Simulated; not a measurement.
# GaN (F-43m): Be_Ga, q = +1, part 2 of 2

Wanted: the geometry of Be_Ga at charge +1 in GaN (F-43m), and the states that it brings. We take a cell of 54 host atoms with 1 Ga taken out and 1 Be put in.

Plane-wave PAW DFT, r2SCAN; relaxation and single points of a defect supercell at fixed charge in a uniform background.

So far: The starting structure; Geometry, r2SCAN.

## (2) Geometry, r2SCAN (continued)

Level of this step: plane-wave PAW DFT, r2SCAN; relaxation of all atoms of a defect supercell at fixed charge in a uniform background; PAW set soft_1.

Step by step:

```tsv
step	energy less that of the first step (eV)	largest force component (eV/Å)
1	0.0000	1.6340
2	-1.1834	0.8337
3	-1.4940	0.1091
4	-1.4907	0.2108
5	-1.4978	0.0070
```

Relaxation step 4 was tried and not accepted.

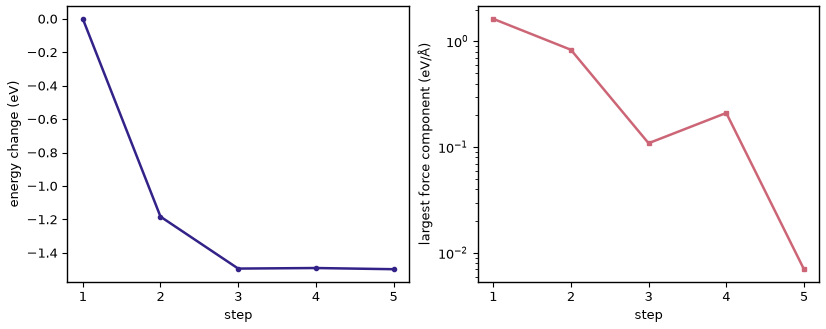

Energy and largest force along the relaxation.

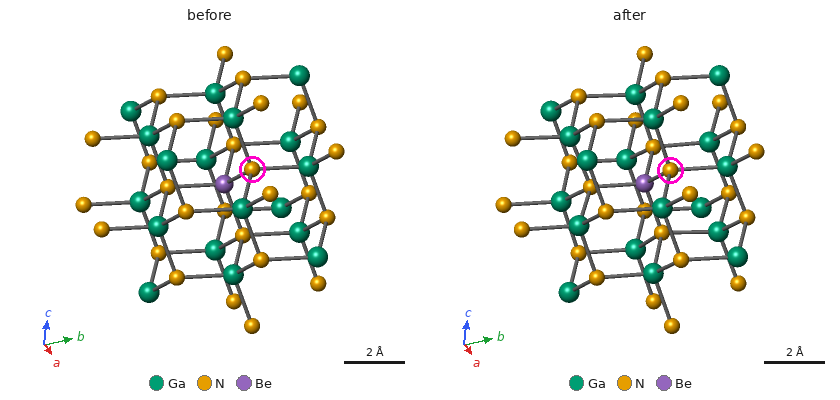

Before and after: the atoms that start within 5 Å of the centre. N36, which moves most, is ringed if it is among them.

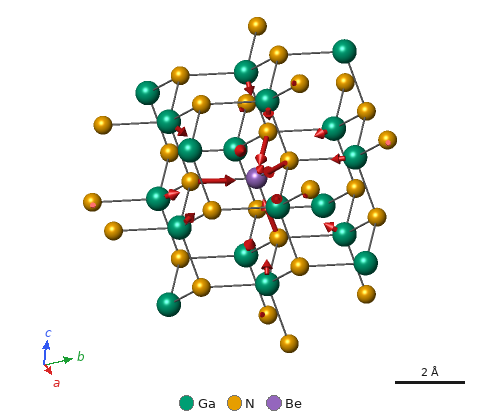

Displacements in the relaxation from the typed sites near the centre, exaggerated, the mean shift taken out; the longest in the cell stands for 0.12 Å.

The atoms that moved most (Å, from the sites as typed, ahead of the random displacement, the mean shift of all atoms taken out):

```tsv
atom	dx	dy	dz	length
N36	-0.072	-0.071	-0.070	0.123
N18	-0.067	0.060	0.062	0.109
N30	0.058	-0.065	0.061	0.107
N34	0.055	0.056	-0.061	0.100
Ga17	0.010	0.034	0.033	0.049
Ga29	0.034	0.009	0.033	0.049
Ga33	0.034	0.034	0.008	0.048
Ga51	0.033	-0.004	-0.030	0.044
```

The largest force component ends at 0.0070 eV/Å, within the tolerance of 0.02 eV/Å. The energy fell by 1.50 eV, counted from the randomly displaced start.

Neighbours of Be35 at the end:

```tsv
atom	distance (Å)
N36	1.795
N18	1.839
N30	1.848
N34	1.871
Ga31	3.111
Ga23	3.119
Ga53	3.122
Ga13	3.127
Ga25	3.130
Ga5	3.135
Ga47	3.142
Ga21	3.148
Ga51	3.151
Ga17	3.151
Ga29	3.155
Ga33	3.165
```

## (3) Single point on the relaxed structure

This run also reports how far each state near the gap is spread.

The input, qp1.point/input.yaml:

```yaml
crystal:
  checkpoint: "../qp1.relax.run"
  host: checkpoint
total_charge: 1
basis:
  ecutwfc: 500
  xc_grid: 2
hamiltonian:
  xc: r2scan
  pseudopotentials: { kind: paw, paw: { folder: soft_1 } }
kpoints:
  mp_grid: { grid: [2, 2, 2], shift: [0.5, 0.5, 0.5] }
scf:
  occupations: { method: fixed }
  max_iter: 100
output:
  forces: true
  eigenvalues: true
  charged_corrections:
    epsilon: 6.0
    static_epsilon: 10.56
    defect_position: [0.333333, 0.666667, 0.666667]
  eigenstates: { localisation: true }
  populations: true
  band_densities: [{ bands: [v1, v1] }, { bands: [c1, c1] }]
  write_density: true
  write_potential: true
  volumetric_format: npy
  elf: true
checkpoint:
  read: "../qp1.relax.run"
  write: "../qp1.point.run"
  compress: false
  write_wavefunctions: false
  write_every: 100000
```

Started as:

```sh
> dft run input.yaml --threads 4 --pin off --max-ram 15073MiB --backend cpu --events-out ev --progress --plain --runs-dir out
```

Numbers of over 12 decimals in the logs are rounded to 6 here.

The log of the run:

```text
[...]
crystal.checkpoint: the structure is that of <dir>, a `relax` run, at its step 5: its result, under r2scan at a charge of 1 e; 54 atoms read, 0 with a starting moment; crystal.structure_sha256 for this input is
[...]
Crystal: 54 atoms, lattice volume = 614.353 Å³
Basis set: ecut = 500 eV, 15593 PW (Γ), exchange–correlation on 144×144×144 points (8 copies of the dense FFT grid, shifted against one another)
Bands: 291, of which v1, the nominal top of the filled ones, is band 237 counted from 1 (236 counted from 0)
Symmetry: 1 space group operations
[...]
k-points: 4 of 8 (time reversal used)
[...]
Stability of the state it starts from, as read at its close in the unpolarized treatment: not read negative (Ritz values of 1 − χ₀K, real part plus size of imaginary part, from 0.98 to 1.3, by its mixing steps under no symmetry)
[...]
SCF iter   1: F=—  HF=-109072.840087 eV  |F-HF|=—  |Δ(HF+E_count)|=         —  Δρ=1.13e-6  dr2=5.57e-9  dr2_τ=4.21e-10  ethr=3.72e-12  ⟨swp⟩=3.0  Hψ=2862  notcnv=0
[...]
SCF iter   2: F=-109072.840087 eV  HF=-109072.840087 eV  |F-HF|=1.79e-9  |Δ(HF+E_count)|=   3.27e-9  Δρ=7.14e-7  dr2=2.26e-9  dr2_τ=9.33e-11  ethr=1.18e-12  ⟨swp⟩=6.0  Hψ=4982  notcnv=0
SCF 1 converged in 2 iterations: F = -109072.840087 eV  dr2 = 2.26e-9
[...]
SCF converged after 2 iterations
Free energy (F): -109072.840087 eV
[...]
Internal energy: -109072.840087 eV  (E = F + TS)
E sigma→0 (E₀):  -109072.840087 eV
Fermi energy:    9.095507 eV
[...]
--- Forces (eV/Å), atoms counted from 1 ---
  atom   1  Ga    -0.00189446    -0.00049431    -0.00077723
  atom   2  N     -0.00176724    -0.00021203     0.00054299
  [... 10 atoms left out ...]
  atom  13  Ga    -0.00136737     0.00026718     0.00396783
  [... 3 atoms left out ...]
  atom  17  Ga     0.00016783    -0.00143814     0.00067031
  atom  18  N      0.00359473    -0.00076586    -0.00369499
  [... 6 atoms left out ...]
  atom  25  Ga    -0.00116838     0.00378181     0.00483252
  [... 3 atoms left out ...]
  atom  29  Ga    -0.00243001     0.00017842    -0.00049045
  atom  30  N      0.00258521     0.00490886     0.00099913
  atom  31  Ga     0.00253310     0.00540208     0.00200681
  [... 2 atoms left out ...]
  atom  34  N      0.00510013     0.00004424    -0.00129885
  atom  35  Be    -0.00230610     0.00047362     0.00471291
  atom  36  N      0.00077815     0.00232577    -0.00095824
  [... 18 atoms left out ...]
  max |Σ_I F_I| component: 8.92e-3 eV/Å
--- Charged-cell corrections in eV (Makov–Payne, q = +1.000 e, ε = 6.000 of the electrons, 10.560 with the ions) ---
[...]
E_corr1          = +0.407697  (monopole, q²α_M/2εL)
  F Makov-Payne    = n/a  (the rows are of the electrons' constant alone; dft place-levels tells what screens the charge)
[...]
--- Band table (eV) ---
[...]
[... further k-points left out ...]
--- Löwdin populations: 54 sites ---
  site symbol       q [e]
     0     Ga     12.1497
     1      N      5.7800
  [... 10 atoms left out ...]
    12     Ga     12.1642
  [... 3 atoms left out ...]
    16     Ga     12.1631
    17      N      5.9194
  [... 6 atoms left out ...]
    24     Ga     12.1642
  [... 3 atoms left out ...]
    28     Ga     12.1631
    29      N      5.9156
    30     Ga     12.1647
  [... 2 atoms left out ...]
    33      N      5.9063
    34     Be      0.4342
    35      N      5.9372
  [... 18 atoms left out ...]
  spilling = 0.002045 (of n_electrons = 474.000000)
--- Band densities, each state counted as filled ---
  window                                       electrons  max residual (eV)  cut levels
  bands: [v1, v1]                               2.000000             2.2e-9           0
  bands: [c1, c1]                               2.000000             8.6e-6           0
```

The job ended after 45 s (4 threads of Arm Neoverse V2, shared host; peak memory 4.2 GiB).

From eigenstates.tsv, first k-point; energies on the run's zero. The participation number counts the atoms that a state is spread over, of 54; bands count from 0.

```tsv
spin	band	energy (eV)	occupation	participation	largest share on	share
both	231	8.415	2.00	29.6	N34	0.07
both	232	8.419	2.00	31.2	N18	0.06
both	233	8.424	2.00	31.0	N34	0.08
both	234	8.638	2.00	36.1	N36	0.05
both	235	8.647	2.00	35.9	N34	0.05
both	236	9.095	2.00	34.0	N18	0.05
both	237	9.103	0.00	33.4	N34	0.06
both	238	12.039	0.00	53.1	N2	0.02
both	239	13.773	0.00	53.0	N32	0.02
both	240	13.848	0.00	50.2	Ga41	0.03
both	241	13.850	0.00	50.2	Ga19	0.03
```

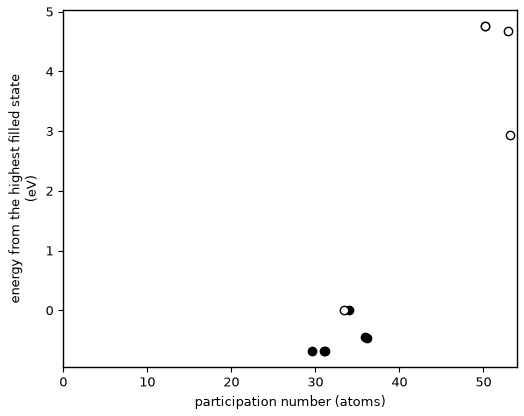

States next to the filling edge at the first k-point: energy against spread. Filled marks are occupied, open marks empty.

Löwdin populations of the atoms near the centre, and their excess over far atoms of the same element, which can also hold differences between inequivalent host sites (the log counts sites from 0):

```tsv
atom	distance from the centre (Å)	electrons	excess
Be35	0.03	0.434	-
N36	1.82	5.937	0.162
N18	1.84	5.919	0.144
N30	1.84	5.916	0.140
N34	1.86	5.906	0.131
Ga29	3.13	12.163	0.012
Ga17	3.13	12.163	0.012
Ga25	3.13	12.164	0.013
```

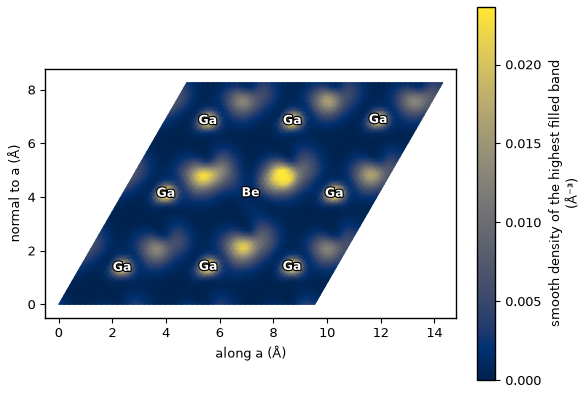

Smooth density of the highest filled band in the ac plane at fractional y = 0.667, through the centre, with atoms of Ga and Be within 0.45 Å of it.

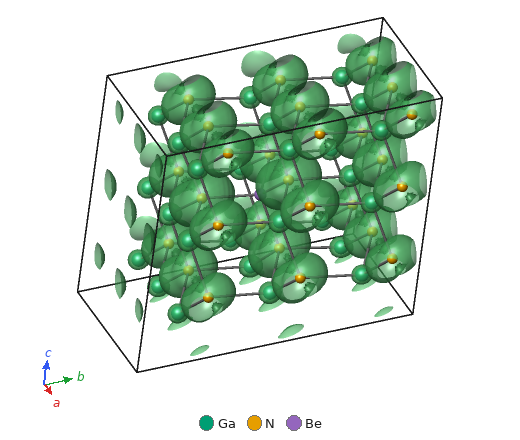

Surface of smooth density of the highest filled band = 0.0065 Å⁻³, which holds about 70 % of the integral of its size.

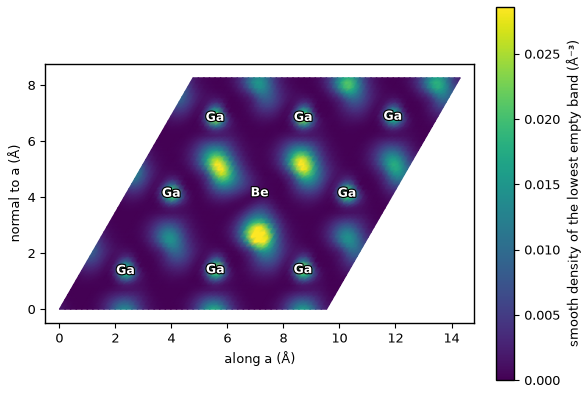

Smooth density of the lowest empty band in the ac plane at fractional y = 0.667, through the centre, with atoms of Ga and Be within 0.45 Å of it.

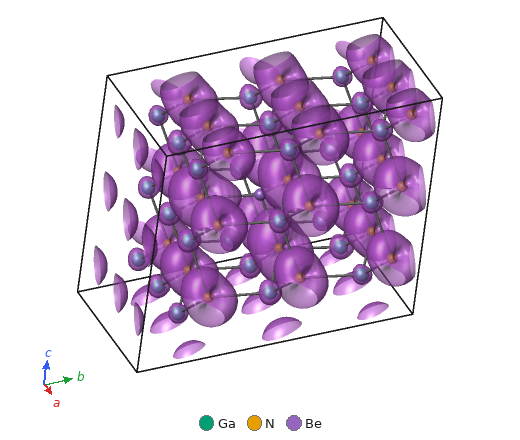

Surface of smooth density of the lowest empty band = 0.007 Å⁻³, which holds about 70 % of the integral of its size.

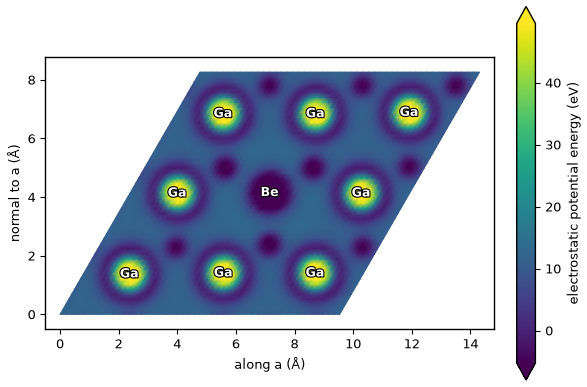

Electrostatic potential energy in the ac plane at fractional y = 0.667, through the centre, with atoms of Ga and Be within 0.45 Å of it. With pseudopotentials it is smooth inside the atoms' cores, unlike the true potential.

From the caveats of place-levels on the r2SCAN run of this state at a 2×2×2 shifted mesh, each cut to its opening words:

- charge +1: it parts from the run at its places by a charge that spreads by about 3 Å along one vector (1.3 Å or more is wide), by its potential at epsilon 6, taken for [...]
- charge +1: a band-filling correction moves a carrier to the host's band edge, which changes its energy by -0.239 eV
- charge +1: filled levels lie above empty ones at the fixed electron count

## (4) Summary of results

```yaml
charge: +1
total_moment: none, the run has no spin polarisation
energy_gained_in_the_first_finished_relaxation_of_this_state_as_set_up: 1.50 eV, from the randomly displaced start
largest_displacement_from_the_ideal_sites: 0.12 Å
neighbours_of_be35: N 1.80, N 1.84, N 1.85, N 1.87, Ga 3.11, Ga 3.12, Ga 3.12, Ga 3.13, Ga 3.13, Ga 3.14, Ga 3.14, Ga 3.15, Ga 3.15, Ga 3.15 Å
move_of_be35_off_its_site: 0.03 Å
states_at_the_filling_edge: highest filled above lowest empty
```

What this shows: At charge +1 the cell relaxes by 1.50 eV from its start (a figure that depends in part on that start) in its first finished relaxation; after the last one (r2SCAN) atoms stand up to 0.12 Å from the ideal sites. place-levels (r2SCAN) holds charge +1 at 0 μB (lowest) and 2 μB (0.04 eV over the lowest), and puts (+1/0) at 0.00 eV (with band filling) above the valence top, with a gap of 2.17 eV. The energy fell by 1.498 eV from the randomly displaced start; against the sites as typed, N36 ends farthest off, by 0.12 Å, once the mean shift is taken out. Against a neutral run at the same places, place-levels reads the difference in charge as wide (2.96 Å where it is widest against the cell, wide from 1.35 Å); the carrier so read can be that of either run. Under r2SCAN at a 2×2×2 shifted mesh, the highest filled level lies above the lowest empty one, over k-points or spin channels, which fixed occupations don't describe. Under r2SCAN at a 2×2×2 shifted mesh, the place-levels run that reads this state adds a band-filling term of -0.24 eV, which it does where it finds carriers beyond a band edge of the host. Limits: r2SCAN makes the gap too small and tends to spread out bound carriers.

[Logs are printed without paths, hosts, clocks, repeated set-up lines and the standing remarks that a program may print on its own settings, such as how far it seeks lower states.]

[Hosts, paths, dates, database ids (printed as entryN), source tags and the programs' standing remarks are cut or masked in the printed files.]

[A defect's name tells the site on which it was built; relaxed atoms can leave that site.]

[For some hosts the program warned that the k-mesh of the response run may be too coarse for force constants and the static dielectric constant; such warnings are not shown here.]
